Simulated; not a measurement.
BaSn (charge +0.25): single-point calculation

- system: BaSn (Cmcm, 4 atoms in the cell, total charge +0.25)
- method: DFT PBE, scalar-relativistic, plane waves, PAW, no spin polarisation

The structure derives from an entry of the Crystallography Open Database. Figures and captions count atoms from 1; the log counts them from 0 in places.

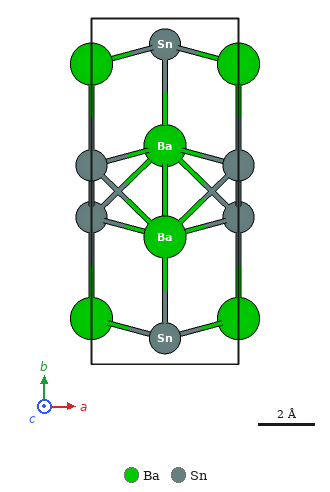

**Figure 1.** The structure as given in the input (ball-and-stick view of the cell 2 times as large as that of the calculation, set on its symmetry axes, along the c axis). Near neighbours in the crystal (not all of them lie inside the picture): Ba has 2 Ba at 4.03 Å and 7 Sn at 3.60 to 3.71 Å; Sn has 7 Ba at 3.60 to 3.71 Å and 2 Sn at 2.99 Å.

Input
```yaml
crystal:
  lattice:
    - [2.655, -6.2425, 0.0]
    - [2.655, 6.2425, 0.0]
    - [0.0, 0.0, 4.65]
  atoms:
    - { symbol: Ba, position: [0.868, 0.132, 0.25] }
    - { symbol: Ba, position: [0.132, 0.868, 0.75] }
    - { symbol: Sn, position: [0.575, 0.425, 0.25] }
    - { symbol: Sn, position: [0.425, 0.575, 0.75] }
total_charge: 0.25
basis:
  ecutwfc: 420
  fft_grid_basis: typed
kpoints:
  mp_grid: { grid: [8, 8, 8] }
hamiltonian:
  xc: pbe
scf:
  occupations: { method: gaussian, width: 0.05 }
output:
  forces: true
  stress: true
  eigenvalues: true
  bader: true
  write_density: true
  volumetric_format: npy
```

Command:
```bash
dft run input.yaml --threads 1 --pin off --max-ram 2560MiB --backend cpu --events-out ev --progress --plain --runs-dir out
```

What the program printed
```
Engine: dft, x86_64-unknown-linux-gnu
Pseudopotentials: kind: paw
Pseudopotential: Ba, paw, valence charge 10, recommended cutoff 420 eV (normal), Ba.paw
Pseudopotential: Sn, paw, valence charge 14, recommended cutoff 420 eV (normal), Sn.paw
Functional definition: PBE
  parameter kappa = 0.804
  parameter beta = 0.06672455060314922
  exchange = pbe_x(kappa = kappa, mu = beta*pi^2/3)
  correlation = pbe_c(beta = beta)
Crystal: 4 atoms, lattice volume = 154.137 Å³
Basis set: ecut = 420 eV, 3019 PW (Γ), exchange–correlation on 96×96×64 points (8 copies of the dense FFT grid, shifted against one another)
Bands: 29, of which v1, the nominal top of the filled ones, is band 24 counted from 1 (23 counted from 0)
Symmetry: 8 space group operations
Space group: Cmcm (ITA 63), of the structure as read, at distance tolerance 5.4e-5 Å
k-points: 105 of 512
Non-local potential: Ba, projectors of the file, l = 0: 3, l = 1: 2, l = 2: 2, l = 3: 2
Non-local potential: Sn, projectors of the file, l = 0: 2, l = 1: 2, l = 2: 2, l = 3: 2
PAW form: soft (Blöchl's): semilocal exchange-correlation on the pseudo side does not see the compensation charge
PAW one-centre angular grid: Ba, 194 points (default); XC on 64 Gauss nodes
PAW one-centre angular grid: Sn, 590 points (default); XC on 64 Gauss nodes
Initial density: superposition of atomic densities (neutral atoms scaled as one to the charged cell's electrons: chi_scale 0, normalization atom), corrected by the library's trained network
Initial wavefunctions: pseudopotential atomic-orbital guess
Functional: x = pbe(κ = 0.804, μ = 0.2195149727645171), c = pbe(β = 0.06672455060314922)
SCF iter   1: F=—  HF=-23952.572420 eV  |F-HF|=—  |Δ(HF+E_count)|=         —  Δρ=8.59e-3  dr2=2.14e-1  ethr=1.77e-3  ⟨swp⟩=9.2  Hψ=16914  notcnv=0
preconditioner: auto → Kerker (q_TF=auto, 2.244 Å⁻¹)  [metal: Δε(μ)=0.035 eV  Ē_g=10.144 eV  σ=0.050 eV  W_gap=0.34  n_scr=26 (ndim 8)  ℏωp=14.6 eV  f_vac=0.000  D(μ)=0.95/eV (n_scr^D=2)]
SCF iter   2: F=—  HF=-23952.514392 eV  |F-HF|=—  |Δ(HF+E_count)|=   5.80e-2  Δρ=3.70e-3  dr2=6.69e-2  ethr=4.49e-4  ⟨swp⟩=3.6  Hψ=6712  notcnv=0  defer=104
SCF iter   3: F=—  HF=-23952.494036 eV  |F-HF|=—  |Δ(HF+E_count)|=   2.04e-2  Δρ=1.30e-3  dr2=1.22e-2  ethr=1.40e-4  ⟨swp⟩=2.2  Hψ=3901  notcnv=0  defer=107
SCF iter   4: F=—  HF=-23952.491210 eV  |F-HF|=—  |Δ(HF+E_count)|=   2.83e-3  Δρ=4.27e-4  dr2=8.14e-4  ethr=2.56e-5  ⟨swp⟩=3.0  Hψ=5320  notcnv=0  defer=107
SCF iter   5: F=—  HF=-23952.491297 eV  |F-HF|=—  |Δ(HF+E_count)|=   8.79e-5  Δρ=1.40e-4  dr2=8.14e-5  ethr=1.71e-6  ⟨swp⟩=3.0  Hψ=5255  notcnv=0  defer=107
SCF iter   6: F=—  HF=-23952.491322 eV  |F-HF|=—  |Δ(HF+E_count)|=   2.41e-5  Δρ=4.77e-5  dr2=6.22e-6  ethr=1.70e-7  ⟨swp⟩=3.0  Hψ=5393  notcnv=0  defer=107
SCF iter   7: F=—  HF=-23952.491322 eV  |F-HF|=—  |Δ(HF+E_count)|=   5.52e-7  Δρ=1.72e-5  dr2=1.15e-6  ethr=1.30e-8  ⟨swp⟩=2.0  Hψ=5240  notcnv=0  defer=107
SCF iter   8: F=—  HF=-23952.491322 eV  |F-HF|=—  |Δ(HF+E_count)|=   4.45e-8  Δρ=5.07e-6  dr2=1.09e-7  ethr=2.42e-9  ⟨swp⟩=3.0  Hψ=5287  notcnv=0  defer=107
SCF iter   9: F=-23952.491322 eV  HF=-23952.491322 eV  |F-HF|=1.20e-9  |Δ(HF+E_count)|=   1.13e-8  Δρ=1.58e-6  dr2=7.85e-9  ethr=2.09e-10  ⟨swp⟩=11.7  Hψ=15653  notcnv=0
SCF 1 converged in 9 iterations: F = -23952.491322 eV  dr2 = 7.85e-9
  greatest PAW one-centre occupation: 0.990 electrons in one spin orbital (limit 2), on the Sn atom at site 3 (counted from 0), in its partial waves of l = 2
SCF converged after 9 iterations
Free energy (F): -23952.491322 eV
Harris-Foulkes:  -23952.491322 eV  (|F-HF|=1.20e-9)
Internal energy: -23952.489804 eV  (E = F + TS)
E sigma→0 (E₀):  -23952.490563 eV
Entropy (-TS):   -0.001518 eV (-0.379 meV/atom)
Fermi energy:    8.458412 eV
--- Per-component energies (eV) ---
  E_band       = -317.580939
  E_kinetic    = 710.533961
  E_local      = -3086.518027  (includes V_loc(G=0)·N_el)
  E_nonlocal   = 49.295553
  E_hartree    = 1628.330720
  E_xc         = -1099.596804
  E_vxc        = -461.546414  (∫ρ·V_xc dr)
  E_paw        = -18726.432684  (= ΣΔE_a)
  E_vpaw       = -786.006441  (= ΣTr[D̂ρ^β])
  E_aug_tail   = -0.000004  (compensation charges beyond the density's cutoff)
  E_ewald      = -3428.102518
  E_smearing   = -0.001518  (= −TS)
  E_closure    = -0.000000  (closes the sum)
  E_deformation_potential = 3.704319  (in the stress; not in F)
  Σ components = -23952.491322   (vs F -23952.491322, Δ=0.00e0)
--- Forces (eV/Å), atoms counted from 1 ---
  atom   1  Ba     0.00000000     0.18320435     0.00000000
  atom   2  Ba     0.00000000    -0.18320435     0.00000000
  atom   3  Sn     0.00000000     0.12549953     0.00000000
  atom   4  Sn     0.00000000    -0.12549953     0.00000000
  max |Σ_I F_I| component: 2.78e-17 eV/Å
--- Stress (GPa, compression-positive) ---
        2.612462       0.000000       0.000000
        0.000000       2.523154       0.000000
        0.000000       0.000000       2.618960
  P = ⅓ Tr σ = 2.5849 GPa (25.849 kbar)
--- Band table (eV; the first three rows and the last of 105) ---
  k-point 0: bands = ["-19.5986", "-19.5302", "-12.4310", "-12.3388", "-12.2651", "-12.2647", "-12.2105", "-12.1842", "-12.1761", "-12.1612", "-12.1294", "-12.1200", "-5.1360", "-4.8261", "-4.8176", "-4.8171", "-4.6056", "-4.5928", "0.0941", "3.2721", "7.1852", "7.3246", "7.7136", "8.4763", "9.3951", "9.8945", "10.5026", "10.6772", "11.4075"]
  k-point 1: bands = ["-19.5947", "-19.5315", "-12.4272", "-12.3296", "-12.2726", "-12.2648", "-12.2164", "-12.1878", "-12.1722", "-12.1601", "-12.1298", "-12.1208", "-5.1172", "-4.8537", "-4.8112", "-4.8110", "-4.6340", "-4.6192", "0.2182", "3.2514", "6.9493", "7.2827", "7.2885", "8.9769", "9.1165", "9.8048", "10.2980", "10.5668", "11.2182"]
  k-point 2: bands = ["-19.5841", "-19.5357", "-12.4145", "-12.3055", "-12.2942", "-12.2642", "-12.2290", "-12.1979", "-12.1651", "-12.1577", "-12.1309", "-12.1232", "-5.0671", "-4.9157", "-4.7963", "-4.7960", "-4.7290", "-4.6610", "0.5747", "3.0643", "6.2471", "7.2046", "7.4848", "8.2795", "9.0276", "9.5398", "10.3016", "10.5146", "11.8760"]
  k-point 104: bands = ["-19.5552", "-19.5552", "-12.3604", "-12.3604", "-12.2530", "-12.2530", "-12.2425", "-12.2425", "-12.1565", "-12.1565", "-12.1294", "-12.1294", "-5.1579", "-5.1579", "-4.7781", "-4.7781", "-4.6258", "-4.6258", "1.9721", "1.9721", "6.0804", "6.0804", "7.6646", "7.6646", "9.4546", "9.4546", "10.7869", "10.7869", "10.8618"]
--- Bader charges: 4 sites ---
  site symbol  charge [e]  shift [e]
     0     Ba      1.1358     0.0000
     1     Ba      1.1358     0.0000
     2     Sn     -1.0108     0.0000
     3     Sn     -1.0108     0.0000
  estimated error of the sums over rays = 4.8e-4 e
```

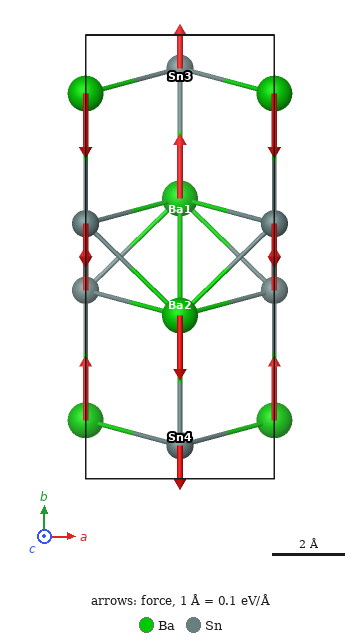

**Figure 2.** Forces on the atoms as red arrows (ball-and-stick view of the cell 2 times as large as that of the calculation, set on its symmetry axes, along the c axis; atoms are numbered from 1 in the order of the input). The largest act on Ba1, Ba2 (0.18 eV/Å); Sn3, Sn4 (0.13 eV/Å). The geometry is not a stationary point of this energy.

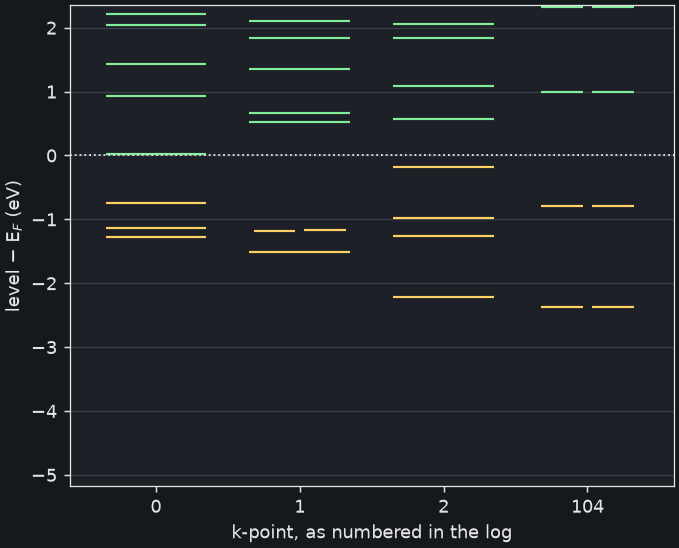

**Figure 3.** Kohn–Sham levels near the Fermi level (dotted) at the few k-points that the log prints; levels within 0.02 eV of each other stand side by side. The system is metallic on the full mesh.

Summary

- outcome: converged
- space group (tolerance 0.01 Å): Cmcm (63)
- electrons treated: 47.750
- free energy: −23952.4913 eV
- Fermi energy: 8.458 eV
- gap on the k-point mesh: none (metallic)
- pressure: 2.58 GPa
- largest force (length of the vector): 0.183 eV/Å
- hardware: 1 thread of Intel Xeon (Emerald Rapids), 192 GiB of memory available, shared host
- wall time: 44 s
- peak memory: 0.69 GiB
